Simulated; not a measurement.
# Electron bands of InS

A single layer of InS with an oblique cell, 3.1 Å from its lowest to its highest nuclei, with a = 5.895 Å in the plane. The plot shows bands calculated with the PBE functional (a plane-wave cutoff of 420 eV and 7 × 7 × 1 k-points). Zero is the top of the valence band.

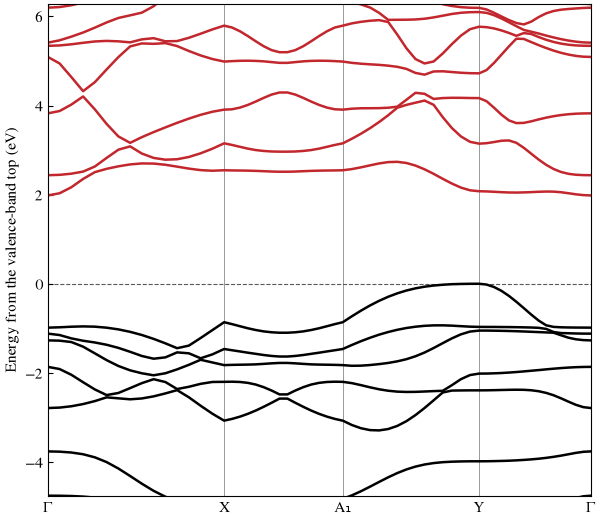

Along this path the valence-band top lies at Y and the conduction-band bottom at Γ. That makes an indirect gap of 1.98 eV. Vertical transitions start at 2.08 eV, at Y. The top valence bands (5 of them) reach down to −3.3 eV. PBE as a rule gives too small a gap, so the measured one is probably larger. Spin–orbit coupling is left out.

| point | highest filled (eV) | lowest empty (eV) | difference (eV) |
| --- | --- | --- | --- |
| Γ | −0.98 | 1.98 | 2.97 |
| X | −0.86 | 2.55 | 3.41 |
| A₁ | −0.86 | 2.55 | 3.41 |
| Y | 0.00 | 2.08 | 2.08 |

Cost of the run (SCF and bands, PBE, InS, 4 atoms, k-mesh 7×7×1, cutoff 420 eV): 7.8 s of wall time on 4 threads of Intel Xeon Platinum 8259CL at 2.50GHz (Skylake/Cascade Lake), shared host.
